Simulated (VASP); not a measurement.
**Fe: geometry relaxation (part 1 of 2)**

System: Fe (P6₃/mmc, 2 atoms in the cell).
Method: Kohn-Sham DFT of a periodic cell, PBE, VASP PAW PBE potentials, recommended, spin-polarised (VASP 6.6.1).

The structure derives from an entry of the Crystallography Open Database.

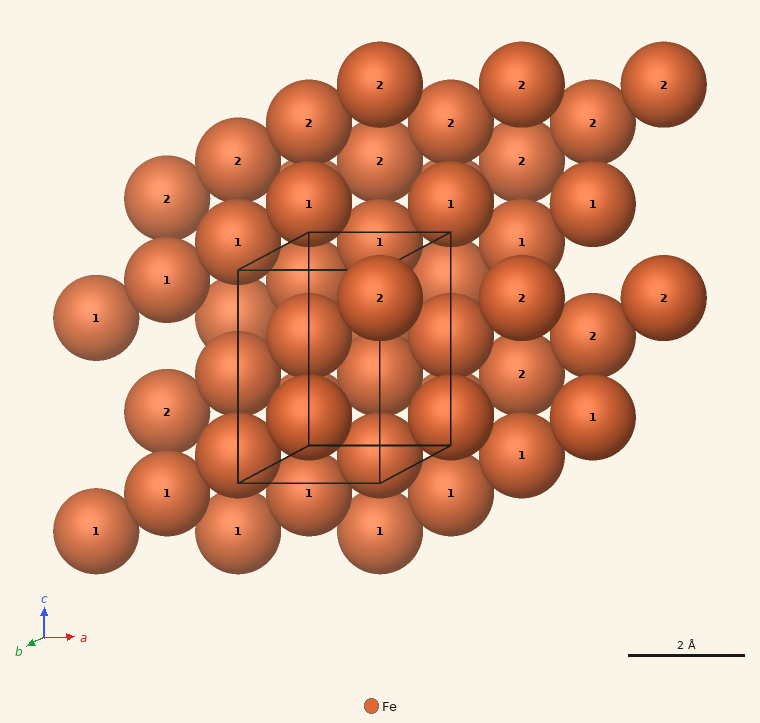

Fig. 1: The input geometry (spheres-only view of the cell of the calculation, repeated 3 × 4 × 2, seen at an oblique angle; atoms are numbered from 1 in the order of the input).

INCAR:
```
SYSTEM = Fe
ALGO = Normal
EDIFF = 1E-7
EDIFFG = -0.005
ENCUT = 520
GGA = PE
IBRION = 2
ISIF = 3
ISMEAR = 0
ISPIN = 2
LASPH = .TRUE.
LCHARG = .FALSE.
LMAXMIX = 4
LORBIT = 11
LREAL = .FALSE.
LWAVE = .FALSE.
MAGMOM = 3 3
NELM = 120
NSW = 60
POTIM = 0.3
PREC = Accurate
SIGMA = 0.1
```

KPOINTS:
```
k-points
0
G
  21 21 12
  0 0 0
```

POSCAR:
```
Fe                                      
1.0
    2.4585742761     -0.0000000000      0.0000000000
   -1.2292871381      2.1291877772      0.0000000000
    0.0000000000     -0.0000000000      3.8866147205
  Fe            
     2
Direct
     0.3333333300000021    0.6666666699999979    0.2500000000000000
     0.6666666699999979    0.3333333300000021    0.7500000000000000
```

Machine: 1 thread of AMD EPYC (Zen 3), 360 GiB of memory available, shared host.

Launch command:
```bash
cat potpaw_PBE.64/Fe/POTCAR > POTCAR
mpirun -np 1 vasp_std > vasp.out
```

OSZICAR:
```
N       E                     dE             d eps       ncg     rms          rms(c)
DAV:   1     0.772656403319E+02    0.77266E+02   -0.74582E+03 20616   0.141E+03
DAV:   2    -0.155024932727E+02   -0.92768E+02   -0.85107E+02 20160   0.243E+02
DAV:   3    -0.174826521456E+02   -0.19802E+01   -0.19076E+01 24626   0.513E+01
DAV:   4    -0.174946518868E+02   -0.12000E-01   -0.11997E-01 23709   0.342E+00
DAV:   5    -0.174948004346E+02   -0.14855E-03   -0.14855E-03 25088   0.370E-01    0.201E+01
DAV:   6    -0.162052909630E+02    0.12895E+01   -0.10312E+01 22435   0.665E+01    0.296E+00
DAV:   7    -0.162550645618E+02   -0.49774E-01   -0.48049E-01 25053   0.131E+01    0.387E+00
DAV:   8    -0.162736123027E+02   -0.18548E-01   -0.95904E-03 25215   0.162E+00    0.241E+00
DAV:   9    -0.163075078278E+02   -0.33896E-01   -0.31208E-02 25382   0.287E+00    0.114E+00
DAV:  10    -0.163128319601E+02   -0.53241E-02   -0.11841E-02 28535   0.182E+00    0.145E-01
DAV:  11    -0.163130066332E+02   -0.17467E-03   -0.19567E-04 24567   0.211E-01    0.748E-02
DAV:  12    -0.163130515915E+02   -0.44958E-04   -0.41793E-05 29403   0.962E-02    0.192E-02
DAV:  13    -0.163130547542E+02   -0.31627E-05   -0.35924E-06 27238   0.359E-02    0.727E-03
DAV:  14    -0.163130521552E+02    0.25990E-05   -0.55776E-07 23438   0.124E-02    0.452E-03
DAV:  15    -0.163130511530E+02    0.10022E-05   -0.14618E-07 14935   0.669E-03    0.670E-04
DAV:  16    -0.163130511336E+02    0.19442E-07   -0.19606E-08 11151   0.274E-03
   1 F= -.16313051E+02 E0= -.16306055E+02  d E =-.163131E+02  mag=     0.0001
       N       E                     dE             d eps       ncg     rms          rms(c)
DAV:   1    -0.163130771524E+02   -0.25999E-04   -0.45537E-04 21980   0.350E-01    0.386E-02
DAV:   2    -0.163130557397E+02    0.21413E-04   -0.75266E-05 24416   0.187E-01    0.101E-02
DAV:   3    -0.163130536330E+02    0.21067E-05   -0.56586E-06 23695   0.498E-02    0.498E-03
DAV:   4    -0.163130529406E+02    0.69244E-06   -0.34843E-07 21245   0.554E-03    0.961E-04
DAV:   5    -0.163130529617E+02   -0.21158E-07   -0.42413E-08 10744   0.323E-03
   2 F= -.16313053E+02 E0= -.16306054E+02  d E =-.182814E-05  mag=    -0.0000
```

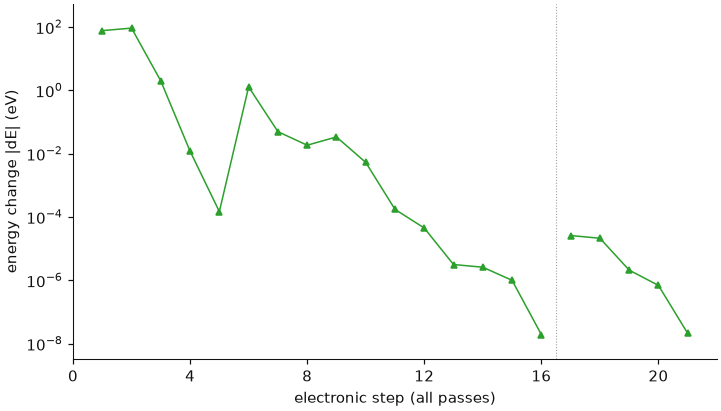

Fig. 2: Convergence of the self-consistent field: energy change |dE| against the electronic step. Each stretch between dotted lines is the SCF of one geometry step of a relaxation. The 2 ionic steps take 5 to 16 electronic steps each. The density is held fixed in the first few steps, and dE rises again when its update begins.

Parts of OUTCAR:
```
SYSTEM = Fe
   EDIFF = 1E-7
   EDIFFG = -0.005
   ENCUT = 520
   GGA = PE
   IBRION = 2
   ISIF = 3
   ISMEAR = 0
   ISPIN = 2
   LASPH = .TRUE.
   LORBIT = 11
   LREAL = .FALSE.
   NELM = 120
   NSW = 60
   POTIM = 0.3
   PREC = Accurate

 ion  position               nearest neighbor table
   1  0.333  0.667  0.250-   2 2.41   2 2.41   2 2.41   2 2.41   2 2.41   2 2.41
   2  0.667  0.333  0.750-   1 2.41   1 2.41   1 2.41   1 2.41   1 2.41   1 2.41

  LATTYP: Found a hexagonal cell.
 ALAT       =     2.4585742761
 C/A-ratio  =     1.5808408793

  Lattice vectors:

 A1 = (   2.4585742761,   0.0000000000,   0.0000000000)
 A2 = (  -1.2292871381,   2.1291877772,   0.0000000000)
 A3 = (   0.0000000000,   0.0000000000,   3.8866147205)

Analysis of symmetry for initial positions (statically):
=====================================================================
 Subroutine PRICEL returns:
 Original cell was already a primitive cell.

 Routine SETGRP: Setting up the symmetry group for a
 hexagonal supercell.

 Subroutine GETGRP returns: Found 24 space group operations
 (whereof 12 operations were pure point group operations)
 out of a pool of 24 trial point group operations.

The static configuration has the point symmetry D_3d.
 The point group associated with its full space group is D_6h.

Analysis of symmetry for dynamics (positions and initial velocities):
=====================================================================
 Subroutine PRICEL returns:
 Original cell was already a primitive cell.

 Routine SETGRP: Setting up the symmetry group for a
 hexagonal supercell.

 Subroutine GETGRP returns: Found 24 space group operations
 (whereof 12 operations were pure point group operations)
 out of a pool of 24 trial point group operations.

The dynamic configuration has the point symmetry D_3d.
 The point group associated with its full space group is D_6h.

Analysis of structural, dynamic, and magnetic symmetry:
=====================================================================
 Subroutine PRICEL returns:
 Original cell was already a primitive cell.

 Routine SETGRP: Setting up the symmetry group for a
 hexagonal supercell.

 Subroutine GETGRP returns: Found 24 space group operations
 (whereof 12 operations were pure point group operations)
 out of a pool of 24 trial point group operations.

The overall configuration has the point symmetry D_3d.
 The point group associated with its full space group is D_6h.

 Subroutine INISYM returns: Found 24 space group operations
 (whereof 12 operations are pure point group operations),
 and found     1 'primitive' translations

----------------------------------------------------------------------------------------

                                     Primitive cell

  volume of cell :      20.3455

  direct lattice vectors                    reciprocal lattice vectors
     2.458574276  0.000000000  0.000000000     0.406739796  0.234831331  0.000000000
    -1.229287138  2.129187777  0.000000000     0.000000000  0.469662662  0.000000000
     0.000000000  0.000000000  3.886614720     0.000000000  0.000000000  0.257293319

  length of vectors
     2.458574276  2.458574274  3.886614720     0.469662662  0.469662662  0.257293319

  position of ions in fractional coordinates (direct lattice)
     0.333333330  0.666666670  0.250000000
     0.666666670  0.333333330  0.750000000

  ion indices of the primitive-cell ions
   primitive index   ion index
                 1           1
                 2           2

----------------------------------------------------------------------------------------

 KPOINTS: k-points

Automatic generation of k-mesh.
 Grid dimensions read from file:
 generate k-points for:   21   21   12

 Generating k-lattice:

  Cartesian coordinates                     Fractional coordinates (reciprocal lattice)
     0.019368562  0.011182444  0.000000000     0.047619048 -0.000000000  0.000000000
     0.000000000  0.022364889  0.000000000     0.000000000  0.047619048  0.000000000
     0.000000000  0.000000000  0.021441110     0.000000000  0.000000000  0.083333333

  Length of vectors
     0.022364889  0.022364889  0.021441110

  Shift w.r.t. Gamma in fractional coordinates (k-lattice)
     0.000000000  0.000000000  0.000000000

 Subroutine IBZKPT returns following result:
 ===========================================

 Found    336 irreducible k-points:

 Following reciprocal coordinates:
            Coordinates               Weight
  0.000000  0.000000  0.000000      1.000000
  0.047619  0.000000  0.000000      6.000000
  0.095238  0.000000  0.000000      6.000000
  0.142857  0.000000  0.000000      6.000000
  0.190476  0.000000  0.000000      6.000000
  0.238095  0.000000  0.000000      6.000000
  0.285714  0.000000  0.000000      6.000000
  0.333333  0.000000  0.000000      6.000000
  0.380952  0.000000  0.000000      6.000000
  0.428571  0.000000  0.000000      6.000000
  0.476190  0.000000  0.000000      6.000000
  0.047619  0.047619  0.000000      6.000000
  0.095238  0.047619  0.000000     12.000000
  0.142857  0.047619  0.000000     12.000000
  0.190476  0.047619  0.000000     12.000000
  0.238095  0.047619  0.000000     12.000000
  0.285714  0.047619  0.000000     12.000000
  0.333333  0.047619  0.000000     12.000000
  0.380952  0.047619  0.000000     12.000000
  0.428571  0.047619  0.000000     12.000000
  0.476190  0.047619  0.000000      6.000000
  0.095238  0.095238  0.000000      6.000000
  0.142857  0.095238  0.000000     12.000000
  0.190476  0.095238  0.000000     12.000000
 [... further k-points ...]
   k-points           NKPTS =    336   k-points in BZ     NKDIM =    336   number of bands    NBANDS=     15
   number of dos      NEDOS =    301   number of ions     NIONS =      2
   total plane-waves  NPLWV =   9720
   dimension x,y,z NGX =    18 NGY =   18 NGZ =   30
   dimension x,y,z NGXF=    36 NGYF=   36 NGZF=   60
   ions per type =               2
   NGX,Y,Z   is equivalent  to a cutoff of  12.17, 12.17, 12.83 a.u.
   NGXF,Y,Z  is equivalent  to a cutoff of  24.34, 24.34, 25.66 a.u.
 SYSTEM =  Fe
   PREC   = accura    normal or accurate (medium, high low for compatibility)
   ISTART =      0    job   : 0-new  1-cont  2-samecut
   ICHARG =      2    charge: 1-file 2-atom 10-const
   ISPIN  =      2    spin polarized calculation?
   LNONCOLLINEAR =      F non collinear calculations
   LSORBIT =      F    spin-orbit coupling
   LASPH  =      T    aspherical Exc in radial PAW
   ENCUT  =  520.0 eV  38.22 Ry    6.18 a.u.   4.57  4.57  7.23*2*pi/ulx,y,z
   NELM   =    120;   NELMIN=  2; NELMDL= -5     # of ELM steps
   EDIFF  = 0.1E-06   stopping-criterion for ELM
   LREAL  =      F    real-space projection
   EDIFFG = -.5E-02   stopping-criterion for IOM
   NSW    =     60    number of steps for IOM
   IBRION =      2    ionic relax: 0-MD 1-quasi-New 2-CG
   NFREE  =      1    steps in history (QN), initial steepest desc. (CG)
   ISIF   =      3    stress and relaxation
   ISYM   =      2    0-nonsym 1-usesym 2-fastsym
   POTIM  = 0.3000    time-step for ionic-motion
   TEBEG  =    0.0;   TEEND  =   0.0 temperature during run
   PSTRESS=    0.0 pullay stress
   NELECT =      16.0000    total number of electrons
   NUPDOWN=      -1.0000    fix difference up-down
   EMIN   =  10.00;   EMAX   =-10.00  energy-range for DOS
   EFERMI =   0.00;   METHOD = LEGACY
   ISMEAR =     0;   SIGMA  =   0.10  broadening in eV -4-tet -1-fermi 0-gaus
   EFERMI_NEDOS =   21; number of points for ismear=-14 and -15
   IALGO  =     38    algorithm
   IMIX   =      4    mixing-type and parameters
     AMIX     =   0.40;   BMIX     =  1.00
     AMIX_MAG =   1.60;   BMIX_MAG =  1.00
  volume/ion in A,a.u.               =      10.17        68.65
  Fermi-wavevector in a.u.,A,eV,Ry     =   1.511095  2.855556 31.067671  2.283409
  Thomas-Fermi vector in A             =   2.621198
   LORBIT       =     11    0 simple, 1 ext, 2 COOP (PROOUT), +10 PAW based schemes
   GGA     = PE    functional components
   LHFCALC =     F    Hartree Fock is set to
   AEXX    =    0.0000 exact exchange contribution
   IVDW    =     0    specifies the selected vdW correction
   LEPSILON=     F    determine dielectric tensor
   LRPA    =     F    only Hartree local field effects (RPA)
 conjugate gradient relaxation of ions
 spin polarized calculation
 Gauss-broadening in eV      SIGMA  =   0.10
  energy-cutoff  :      520.00
  volume of cell :       20.35
 maximum number of plane-waves:       562
   NGX =  9   NGY =  9   NGZ = 15

--------------------------------------- Ionic step        1  -------------------------------------------

 number of electron      16.0000008 magnetization       0.0010417

 number of electron      16.0000008 magnetization      -0.0000652

 Free energy of the ion-electron system (eV)
  ---------------------------------------------------
  ext. energy  EPLUGINS =         0.00000000
  ---------------------------------------------------
  free energy    TOTEN  =       -16.31305113 eV

  energy without entropy =      -16.29905973  energy(sigma->0) =      -16.30605543

------------------------ aborting loop because EDIFF is reached ----------------------------------------
```

Time and hardware: the PBE cell relaxation behind this (2 atoms in its input) needed 5.1 min on one MPI rank of AMD EPYC 7R43 (Zen 3). The machine was shared with other jobs.
